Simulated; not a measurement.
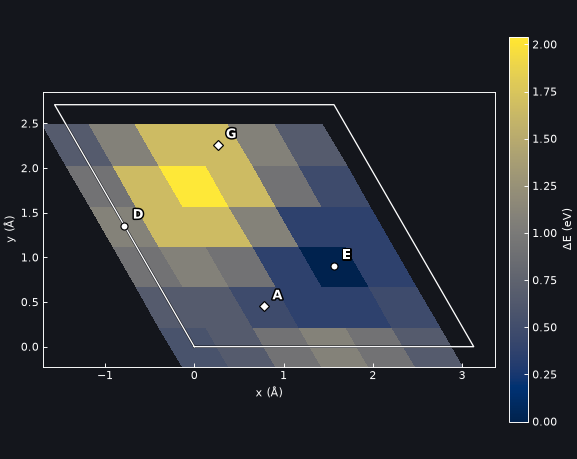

O on an AlN(001) slab cut from the P6_3mc phase, its upper half relaxed before the scan (32 atoms of substrate and one adsorbate in a 2 × 2 cell). 
- O is moved over the surface cell; relaxed at each place: the height of the adsorbate's atoms; substrate rigid; the origin of the map has the adsorbate above Al29.
- Places are given modulo a cell vector. The map is drawn in real space over the plane of the surface.
- The scan uses a 6 × 6 grid; 10 points were computed and 26 follow by symmetry.
- Places are given in fractions of the 1 × 1 surface cell.
- Energies are in eV, from the lowest grid point.
- Energies and slopes of some neighbouring points disagree (a jump in structure or state, or too coarse a mesh). The magnetic moment jumps between some neighbouring points.
- All numbers below come from DFT PBE, scalar-relativistic, plane waves, PAW. Settings: cutoff 420 eV, k-mesh 6×6×1, gaussian smearing 0.05 eV, spin-polarised.

Drawn: one coloured cell a grid point, the outline of one cell of the plane, lettered points.

Q: Is G the lowest point of the computed grid?

A: No. G lies 1.66 eV above the lowest grid point, which is at a threefold hollow, (4/6, 2/6) of the cell vectors.

Q: Rank the lettered points by energy, lowest first.

A: E (0.00 eV), A (0.48 eV), D (1.09 eV), G (1.66 eV).

PAW datasets: the set soft_1.

Cost: the run behind this (33 atoms in its input) needed 80 min of wall time on 4 threads of Intel Xeon Platinum 8375C (Ice Lake). Launch command: `dft run input.yaml --threads 4 --pin off --max-ram 12288MiB --backend cpu --events-out ev --progress --plain --runs-dir out`. The host was shared with other jobs. The program was a development build.
